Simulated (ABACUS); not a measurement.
## Geometry relaxation of Ge (part 1 of 3)

System: Ge (2 atoms in the cell).
Method: Kohn-Sham DFT of a periodic cell, PBE, PseudoDojo NC SR 0.5 PBE standard, no spin polarisation (ABACUS 3.10.1).

The structure derives from a Materials Project entry.

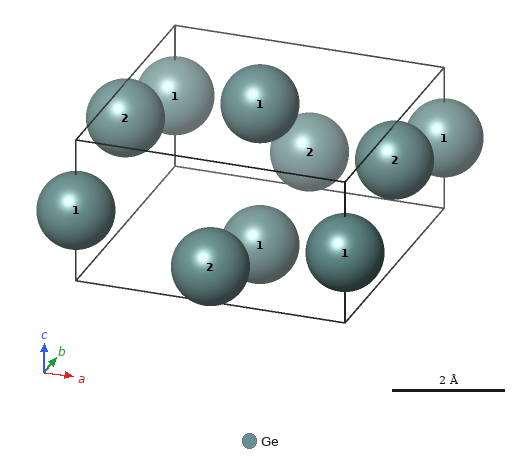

The structure as given in the input (spheres-only view of the cell 2 times as large as that of the calculation, set on its symmetry axes, seen at an oblique angle; atoms are numbered from 1 in the order of the input).

Input:
```python
"""ABACUS run from a structure file: ASE reads it, the script writes STRU, KPT and INPUT."""
import re
import subprocess
from ase.io import read
from ase.units import Bohr

atoms = read("POSCAR")
atoms = atoms[(-atoms.numbers).argsort(kind="stable")]  # ABACUS lists atoms element by element
pseudo = {'Ge': 'Ge.upf'}
orbital = {'Ge': 'Ge_confined-atom_7au_2s2p2d.orb'}
magmoms = None
kmesh = [10, 10, 10]
params = {
    'suffix': 'Ge',
    'calculation': 'cell-relax',
    'basis_type': 'lcao',
    'pseudo_dir': './',
    'orbital_dir': './',
    'symmetry': 1,
    'dft_functional': 'pbe',
    'ecutwfc': 100,
    'pseudo_rcut': 10,
    'nspin': 1,
    'nbands': 18,
    'ks_solver': 'genelpa',
    'smearing_method': 'fd',
    'smearing_sigma': 0.00367493,
    'scf_thr': 1e-07,
    'scf_nmax': 100,
    'mixing_type': 'broyden',
    'mixing_beta': 0.7,
    'cal_force': 1,
    'cal_stress': 1,
    'out_mul': 1,
    'relax_nmax': 60,
    'force_thr_ev': 0.005,
    'relax_method': 'cg',
    'out_stru': 1,
    'stress_thr': 1,
}

symbols = atoms.get_chemical_symbols()
elements = list(dict.fromkeys(symbols))
lines = ["ATOMIC_SPECIES"] + [f"{e} {atoms.get_masses()[symbols.index(e)]:.4f} {pseudo[e]}" for e in elements]
if orbital:
    lines += ["", "NUMERICAL_ORBITAL"] + [orbital[e] for e in elements]
lines += ["", "LATTICE_CONSTANT", f"{1 / Bohr:.10f}", "", "LATTICE_VECTORS"]
lines += [" ".join(f"{x:.10f}" for x in v) for v in atoms.cell]
lines += ["", "ATOMIC_POSITIONS", "Direct"]
for e in elements:
    lines += ["", e, "0.0", str(symbols.count(e))]
    for i, p in enumerate(atoms.get_scaled_positions(wrap=False)):
        if symbols[i] == e:
            mag = "" if magmoms is None else " mag " + " ".join(str(x) for x in (magmoms[i] if isinstance(magmoms[i], list) else [magmoms[i]]))
            lines.append(" ".join(f"{x:.10f}" for x in p) + " 1 1 1" + mag)
open("STRU", "w").write("\n".join(lines) + "\n")
open("KPT", "w").write("K_POINTS\n0\nGamma\n%d %d %d 0 0 0\n" % tuple(kmesh))
open("INPUT", "w").write("INPUT_PARAMETERS\n" + "".join(f"{k:<20s}{v}\n" for k, v in params.items()))

done = subprocess.run(['mpirun', '-np', '4', 'abacus'])
if done.returncode:
    raise SystemExit(done.returncode)
log = open("OUT.Ge/running_cell-relax.log").read()
print("final energy (eV):", re.findall(r"FINAL_ETOT_IS (\S+)", log))
```

File POSCAR:
```
Ge
1.0
   -2.5744897190      2.5744897190      1.3974126432
    2.5744897190     -2.5744897190      1.3974126432
    2.5744897190      2.5744897190     -1.3974126432
Ge
2
Direct
    0.5000000000      0.5000000000      0.0000000000
    0.2500000000      0.7500000000      0.5000000000
```

File INPUT:
```
INPUT_PARAMETERS
suffix              Ge
calculation         cell-relax
basis_type          lcao
pseudo_dir          ./
orbital_dir         ./
symmetry            1
dft_functional      pbe
ecutwfc             100
pseudo_rcut         10
nspin               1
nbands              18
ks_solver           genelpa
smearing_method     fd
smearing_sigma      0.00367493
scf_thr             1e-07
scf_nmax            100
mixing_type         broyden
mixing_beta         0.7
cal_force           1
cal_stress          1
out_mul             1
relax_nmax          60
force_thr_ev        0.005
relax_method        cg
out_stru            1
stress_thr          1
```

File STRU:
```
ATOMIC_SPECIES
Ge 72.6300 Ge.upf

NUMERICAL_ORBITAL
Ge_confined-atom_7au_2s2p2d.orb

LATTICE_CONSTANT
1.8897261258

LATTICE_VECTORS
-2.5744897190 2.5744897190 1.3974126432
2.5744897190 -2.5744897190 1.3974126432
2.5744897190 2.5744897190 -1.3974126432

ATOMIC_POSITIONS
Direct

Ge
0.0
2
0.5000000000 0.5000000000 0.0000000000 1 1 1
0.2500000000 0.7500000000 0.5000000000 1 1 1
```

File KPT:
```
K_POINTS
0
Gamma
10 10 10 0 0 0
```

Machine: 4 threads of Intel Xeon (Sapphire Rapids), 16 GiB of memory available, shared host.

Run as:
```bash
OMP_NUM_THREADS=1 python run_abacus.py > log
```

What the program printed:
```
ABACUS v3.10.1

               Atomic-orbital Based Ab-initio Computation at UStc

 ------------------------------------------------------------------------------------

 READING GENERAL INFORMATION
                           global_out_dir = OUT.Ge/
                           global_in_card = INPUT
                               pseudo_dir = ./
                              orbital_dir = ./
                                    DSIZE = 4
                                    GSIZE = 1

 READING UNITCELL INFORMATION
                                    ntype = 1
                  lattice constant (Bohr) = 1.88973
              lattice constant (Angstrom) = 1

 READING ATOM TYPE 1
                               atom label = Ge
                      L=0, number of zeta = 2
                      L=1, number of zeta = 2
                      L=2, number of zeta = 2
             number of atom for this type = 2

                        TOTAL ATOM NUMBER = 2
DIRECT COORDINATES
    atom                   x                   y                   z     mag                  vx                  vy                  vz
taud_Ge1            0.5000000000        0.5000000000        0.0000000000  0.0000        0.0000000000        0.0000000000        0.0000000000
taud_Ge2            0.2500000000        0.7500000000        0.5000000000  0.0000        0.0000000000        0.0000000000        0.0000000000

                          Volume (Bohr^3) = 250.014
                             Volume (A^3) = 37.0481

 Lattice vectors: (Cartesian coordinate: in unit of a_0)
             -2.57449            +2.57449            +1.39741
             +2.57449            -2.57449            +1.39741
             +2.57449            +2.57449            -1.39741
 Reciprocal vectors: (Cartesian coordinate: in unit of 2 pi/a_0)
                   +0           +0.194213           +0.357804
            +0.194213                  +0           +0.357804
            +0.194213           +0.194213                  +0
 The esolver type has been set to : ksdft_lcao

                PAO radial cut off (Bohr) = 10

 Read in pseudopotential file is Ge.upf
                     pseudopotential type = NC
          exchange-correlation functional = PBE
                 nonlocal core correction = 1
                        valence electrons = 14
                                     lmax = 2
                           number of zeta = 3
                     number of projectors = 6
                           L of projector = 0
                           L of projector = 0
                           L of projector = 1
                           L of projector = 1
                           L of projector = 2
                           L of projector = 2
     initial pseudo atomic orbital number = 18

 SETUP THE ELECTRONS NUMBER
            electron number of element Ge = 14
      total electron number of element Ge = 28
            AUTOSET number of electrons:  = 28
                           occupied bands = 14
                                   NLOCAL = 36
                                   NBANDS = 18
                                   NBANDS = 18
                                   NLOCAL = 36

%%%%%%%%%%%%%%%%%%%%%%%%%%%%%%%%%%%%%%%%%%%%%%%%%%%%%%%%%%%%%%%%%%%%%%%%%%%%%%%%%%%%%%%%%%%%%%%%%%%%%%%%%%
 Warning: the number of valence electrons in pseudopotential > 4 for Ge: [Ar] 3d10 4s2 4p2
 Pseudopotentials with additional electrons can yield (more) accurate outcomes, but may be less efficient.
 If you're confident that your chosen pseudopotential is appropriate, you can safely ignore this warning.
%%%%%%%%%%%%%%%%%%%%%%%%%%%%%%%%%%%%%%%%%%%%%%%%%%%%%%%%%%%%%%%%%%%%%%%%%%%%%%%%%%%%%%%%%%%%%%%%%%%%%%%%%%

 SETUP THE PLANE WAVE BASIS
 energy cutoff for charge/potential (unit:Ry) = 400
            fft grid for charge/potential = [ 48, 48, 48 ]
                        fft grid division = [ 4, 4, 4 ]
        big fft grid for charge/potential = [ 12, 12, 12 ]
                                     nbxx = 432
                                     nrxx = 27648

 SETUP PLANE WAVES FOR CHARGE/POTENTIAL
                    number of plane waves = 33817
                         number of sticks = 1159

 PARALLEL PW FOR CHARGE/POTENTIAL
     PROC   COLUMNS(POT)             PW
        1            289           8454
        2            290           8455
        3            290           8455
        4            290           8453
 --------------- sum -------------------
        4           1159          33817
                            number of |g| = 1686
                                  max |g| = 36.1688
                                  min |g| = 0.165743

----------- Double Check Mixing Parameters Begin ------------
mixing_type: broyden
mixing_beta: 0.7
mixing_gg0: 1
mixing_gg0_min: 0.1
mixing_ndim: 8
----------- Double Check Mixing Parameters End ------------

 LATTICE VECTORS: (CARTESIAN COORDINATE: IN UNIT OF A0)
             -2.57449            +2.57449            +1.39741
             +2.57449            -2.57449            +1.39741
             +2.57449            +2.57449            -1.39741
                       right hand lattice = 1
                                   NORM_A = 3.89984
                                   NORM_B = 3.89984
                                   NORM_C = 3.89984
                           ALPHA (DEGREE) = 97.377
                           BETA  (DEGREE) = 97.377
                           GAMMA (DEGREE) = 138.005

 The lattice vectors have been changed (STRU_SIMPLE.cif)

(for optimal symmetric configuration:)
                             BRAVAIS TYPE = 6
                     BRAVAIS LATTICE NAME = 06. Tetrogonal I (body-centered)
                                    ibrav = 6
                                    IBRAV = 6
                                  BRAVAIS = BODY CENTERED TETROGONAL CELL
                       LATTICE CONSTANT A = 5.14898
                                C/A RATIO = 0.542792
Original cell was already a primitive cell.
                        ROTATION MATRICES = 16
              PURE POINT GROUP OPERATIONS = 8
                   SPACE GROUP OPERATIONS = 16
                                       C2 = 3
                                       C3 = 0
                                       C4 = 0
                                       C6 = 0
                                       S1 = 2
                                       S3 = 0
                                       S4 = 2
                                       S6 = 0
                              POINT GROUP = D_2d
               POINT GROUP IN SPACE GROUP = D_4h

 SETUP K-POINTS
                                    nspin = 1
                   Input type of k points = Monkhorst-Pack(Gamma)
                                   nkstot = 1000
                       right hand lattice = 1
(for reciprocal lattice: )
                             BRAVAIS TYPE = 6
                     BRAVAIS LATTICE NAME = 06. Tetrogonal I (body-centered)
                                    ibrav = 6
                       right hand lattice = 1
(for k-lattice: )
                             BRAVAIS TYPE = 6
                     BRAVAIS LATTICE NAME = 06. Tetrogonal I (body-centered)
                                    ibrav = 6
                       right hand lattice = 1
                        ROTATION MATRICES = 16
                               nkstot_ibz = 102
K-POINTS REDUCTION ACCORDING TO SYMMETRY
     IBZ    DIRECT_X    DIRECT_Y    DIRECT_Z  WEIGHT  ibz2bz
       1  0.00000000  0.00000000  0.00000000  0.0010       0
       2 -0.10000000  0.00000000  0.10000000  0.0080       1
       3 -0.20000000  0.00000000  0.20000000  0.0080       2
       4 -0.30000000  0.00000000  0.30000000  0.0080       3
       5 -0.40000000  0.00000000  0.40000000  0.0080       4
       6  0.50000000  0.00000000  0.50000000  0.0040       5
       7  0.10000000  0.10000000 -0.20000000  0.0080      11
       8 -0.10000000 -0.20000000  0.30000000  0.0160      12
       9 -0.10000000 -0.30000000  0.40000000  0.0160      13
      10  0.40000000  0.10000000  0.50000000  0.0160      14
      11  0.50000000  0.10000000  0.40000000  0.0160      15
      12 -0.40000000  0.10000000  0.30000000  0.0160      16
      13 -0.10000000  0.30000000 -0.20000000  0.0160      17
      14 -0.20000000  0.10000000  0.10000000  0.0160      18
      15 -0.10000000  0.10000000  0.00000000  0.0040      19
      16 -0.20000000 -0.20000000  0.40000000  0.0080      22
      17  0.30000000  0.20000000  0.50000000  0.0160      23
      18  0.40000000  0.20000000  0.40000000  0.0160      24
      19  0.50000000  0.20000000  0.30000000  0.0160      25
      20 -0.20000000  0.40000000 -0.20000000  0.0160      26
      21 -0.20000000  0.30000000 -0.10000000  0.0160      27
      22 -0.20000000  0.20000000  0.00000000  0.0040      28
      23  0.30000000  0.30000000  0.40000000  0.0080      33
      24  0.40000000  0.30000000  0.30000000  0.0160      34
      25  0.50000000  0.30000000  0.20000000  0.0160      35
      26 -0.40000000  0.30000000  0.10000000  0.0160      36
      27 -0.30000000  0.30000000  0.00000000  0.0040      37
      28  0.40000000  0.40000000  0.20000000  0.0080      44
      29  0.50000000  0.40000000  0.10000000  0.0160      45
      30 -0.40000000  0.40000000  0.00000000  0.0040      46
[... 72 further k points ...]

                               nkstot now = 102
[... K-POINTS DIRECT COORDINATES: 102 rows ...]

           k-point number in this process = 102
       minimum distributed K point number = 102
[... stars of the k points ...]

[... K-POINTS CARTESIAN COORDINATES: 102 rows ...]

[... K-POINTS DIRECT COORDINATES: 102 rows ...]

 SETUP PLANE WAVES FOR WAVE FUNCTIONS
     energy cutoff for wavefunc (unit:Ry) = 100
              fft grid for wave functions = [ 48, 48, 48 ]
                    number of plane waves = 6433
                         number of sticks = 389

 PARALLEL PW FOR WAVE FUNCTIONS
     PROC   COLUMNS(POT)             PW
        1             97           1609
        2             97           1608
        3             97           1608
        4             98           1608
 --------------- sum -------------------
        4            389           6433

 SET NONLOCAL PSEUDOPOTENTIAL PROJECTORS
 max number of nonlocal projetors among all species is 6

 -------------------------------------------
 STEP OF RELAXATION : 1
 -------------------------------------------

 SETUP SEARCHING RADIUS FOR PROGRAM TO SEARCH ADJACENT ATOMS
                  longest orb rcut (Bohr) = 7
   longest nonlocal projector rcut (Bohr) = 1.94
                     search radius (Bohr) = 17.9
              searching radius is (Bohr)) = 17.9
         searching radius unit is (Bohr)) = 1.89
                         PeriodicBoundary = 1
                        Radius(unit:lat0) = 9.46
                                   glayer = [ 5, 5, 4 ]
                             glayer_minus = [ 4, 4, 3 ]

Find the coordinate range of the input atom(unit:lat0).
                                  min_tau = [ -28.3, -28.3, -14.7 ]
                                  max_tau = [ 30.9, 28.3, 16.8 ]
                                BoxNumber = [ 9, 9, 7 ]

 SETUP EXTENDED REAL SPACE GRID FOR GRID INTEGRATION
                          real space grid = [ 48, 48, 48 ]
                 big cell numbers in grid = [ 12, 12, 12 ]
             meshcell numbers in big cell = [ 4, 4, 4 ]
                        extended fft grid = [ 19, 19, 13 ]
                dimension of extened grid = [ 51, 51, 39 ]
                            UnitCellTotal = 125
              Atom number in sub-FFT-grid = 2
    Local orbitals number in sub-FFT-grid = 36
                                ParaV.nnr = 18306
                                 init_chg = atomic

 LCAO ALGORITHM --------------- ION=   1  ELEC=   1--------------------------------

 Density error is 0.0176310504828
----------------------------------------------------------
     Energy           Rydberg                 eV
----------------------------------------------------------
 E_KohnSham     -357.2381407682      -4860.4742573739
 E_Harris       -358.0891623289      -4872.0529997199
 E_Fermi        0.9200106260         12.5173867335
----------------------------------------------------------

 LCAO ALGORITHM --------------- ION=   1  ELEC=   2--------------------------------

 Density error is 0.00588357060154
----------------------------------------------------------
     Energy           Rydberg                 eV
----------------------------------------------------------
 E_KohnSham     -357.2386769829      -4860.4815529489
 E_Harris       -357.3401447675      -4861.8620929833
 E_Fermi        0.9165632054         12.4704821706
----------------------------------------------------------

 LCAO ALGORITHM --------------- ION=   1  ELEC=   3--------------------------------

 Density error is 0.00102041850057
----------------------------------------------------------
     Energy           Rydberg                 eV
----------------------------------------------------------
 E_KohnSham     -357.2386916159      -4860.4817520413
 E_Harris       -357.2228274560      -4860.2659090729
 E_Fermi        0.9161619175         12.4650223685
----------------------------------------------------------

 LCAO ALGORITHM --------------- ION=   1  ELEC=   4--------------------------------

 Density error is 6.55464804926e-05
----------------------------------------------------------
     Energy           Rydberg                 eV
----------------------------------------------------------
 E_KohnSham     -357.2386918220      -4860.4817548452
 E_Harris       -357.2362532715      -4860.4485766631
 E_Fermi        0.9162995366         12.4668947727
----------------------------------------------------------

 LCAO ALGORITHM --------------- ION=   1  ELEC=   5--------------------------------

 Density error is 3.70402546318e-06
----------------------------------------------------------
     Energy           Rydberg                 eV
----------------------------------------------------------
 E_KohnSham     -357.2386918253      -4860.4817548901
 E_Harris       -357.2386435107      -4860.4810975369
 E_Fermi        0.9163320441         12.4673370597
----------------------------------------------------------

 LCAO ALGORITHM --------------- ION=   1  ELEC=   6--------------------------------

 Density error is 4.31117407753e-07
----------------------------------------------------------
     Energy           Rydberg                 eV
----------------------------------------------------------
 E_KohnSham     -357.2386918254      -4860.4817548916
 E_Harris       -357.2386801888      -4860.4815965676
 E_Fermi        0.9163327868         12.4673471641
```
